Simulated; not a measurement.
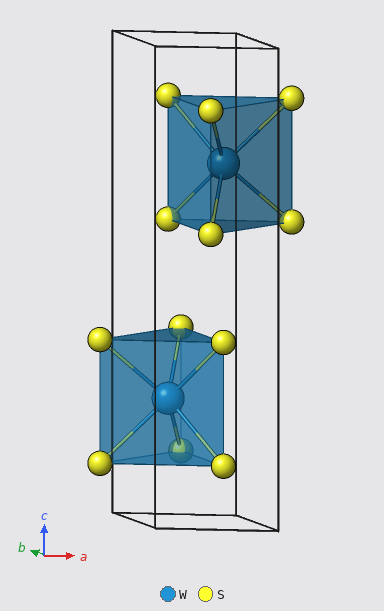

An orthographic polyhedral view of the structure, slightly off an axis. The conventional unit cell is drawn as a box. Some neighbours outside the box are added.

WS₂, space group P6_3/mmc (No. 194), a = 3.15 Å, b = 3.15 Å, c = 12.20 Å, α = 90.00°, β = 90.00°, γ = 120.00°.

Calculation details: DFT PBEsol, scalar-relativistic, plane waves, PAW; E_cut = 420 eV, Brillouin-zone sampling on a 12×12×2 mesh, Gaussian smearing of 0.02 eV, no spin polarisation.

> What does the calculation say: metal or gapped?

A semiconductor at this level, with a gap of 0.87 eV.

> What pressure does the calculation give for this cell?

The computed pressure is 0.6 GPa (compressed: it would expand). The stress isn't hydrostatic: its largest component is 1.4 GPa.

Starting structure: a structure listed in the Materials Project. Earlier steps of the study, as a rule a relaxation of our own, may have changed the cell and positions, so they can lie some per cent off the listed ones. An electronic-structure calculation with the program was run on it.

Timing: the run behind this (6 atoms in its input, 3 SCF iterations) took 28 s on one thread of Intel Xeon at 2.7 GHz, with a peak memory of 0.43 GiB. Command: `dft run input.yaml --threads 1 --pin off --max-ram 2560MiB --backend cpu --events-out ev --progress --plain --runs-dir out`. The host was shared, so the time is rough. The program was a development build.
